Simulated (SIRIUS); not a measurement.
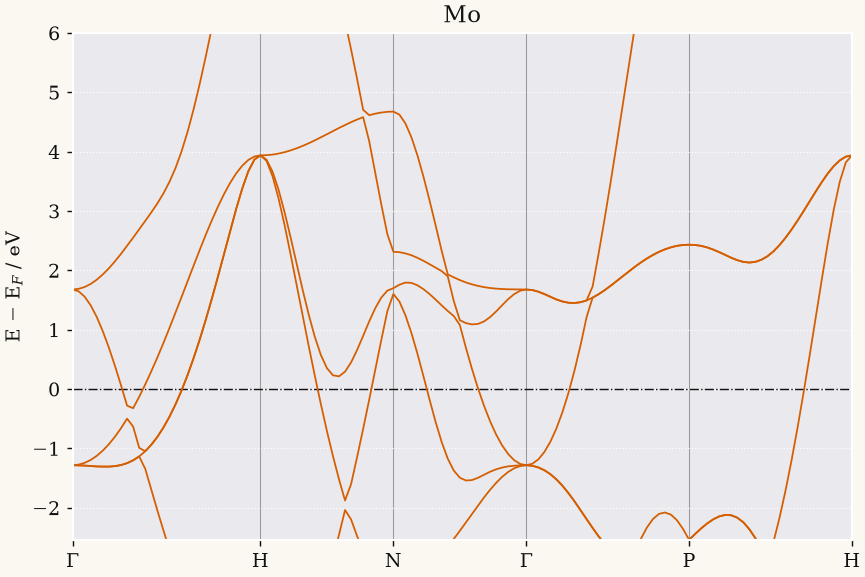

Band structure. Energies are counted from the Fermi level.

System: bcc Mo, space group Im-3m (No. 229), 1 atom in the primitive cell.

```cif
data_structure
_symmetry_space_group_name_H-M 'Im-3m'
_symmetry_Int_Tables_number 229
_cell_length_a 3.1676
_cell_length_b 3.1676
_cell_length_c 3.1676
_cell_angle_alpha 90.000
_cell_angle_beta 90.000
_cell_angle_gamma 90.000
_cell_volume 31.78
loop_
_atom_site_label
_atom_site_type_symbol
_atom_site_symmetry_multiplicity
_atom_site_Wyckoff_symbol
_atom_site_fract_x
_atom_site_fract_y
_atom_site_fract_z
_atom_site_occupancy
Mo1 Mo 2 a 0.00000 0.00000 0.00000 1
```

Method: PBE, all-electron FP-LAPW (Koelling-Harmon valence), no spin polarisation, no spin-orbit coupling, 12×12×12 k mesh, Fermi-Dirac smearing of 0.05 eV (SIRIUS).

> Does this material conduct, going by its bands?

A metal: 3 bands cross the Fermi level along this path.

> On which lines of the path do bands cross the Fermi level?

Bands cross the Fermi level on every line of the path.

Cost: a run of the PBE band structure behind this took 27 s of wall time on one thread of Arm Neoverse V1. The host was shared with other jobs, which can slow a run.
